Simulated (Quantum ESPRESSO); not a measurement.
# ZrO₂: electron bands

ZrO₂ (space group R3̄m, No. 166), with a = 3.669 Å and c = 8.695 Å. These bands were computed with PBE in Quantum ESPRESSO (a plane-wave cutoff of 816 eV and 6 × 6 × 6 k-points). Dots are the computed points. Zero is the top of the valence band.

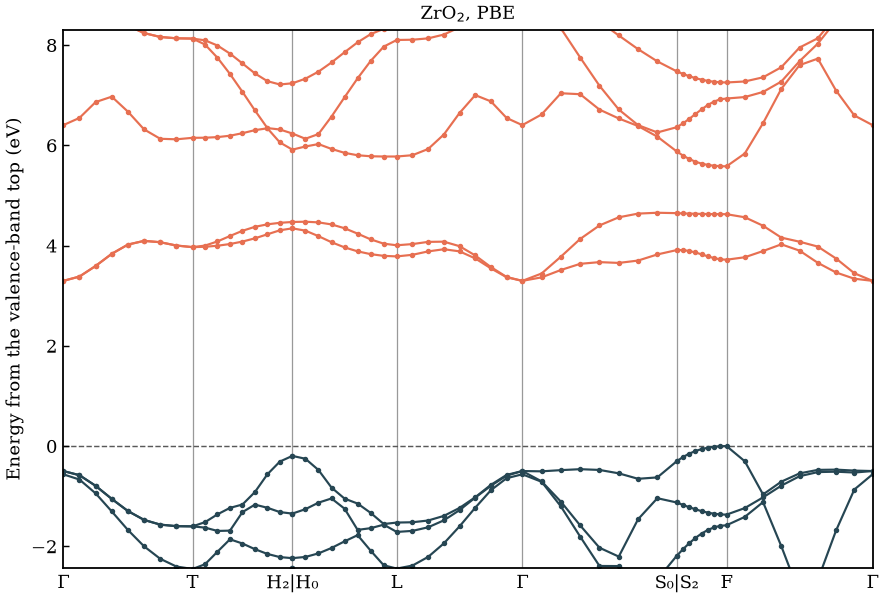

On the lines shown, the highest filled state is at F, the lowest empty one at Γ. That makes an indirect gap of 3.30 eV. Vertical transitions start at 3.72 eV, at F. Gaps from PBE tend to fall short of measured ones, often by a third or more. ZrO₂ normally takes another structure (P2₁/c).

Run time: 7.2 s on 4 MPI ranks of Intel Xeon Platinum 8259CL at 2.50GHz (Skylake/Cascade Lake), shared host (Quantum ESPRESSO's pw.x, bands at fixed density, PBE, ZrO2, 3 atoms, cutoff 60 Ry). The earlier runs whose files it reads are not counted.

[This study's Quantum ESPRESSO runs used version 7.5.]
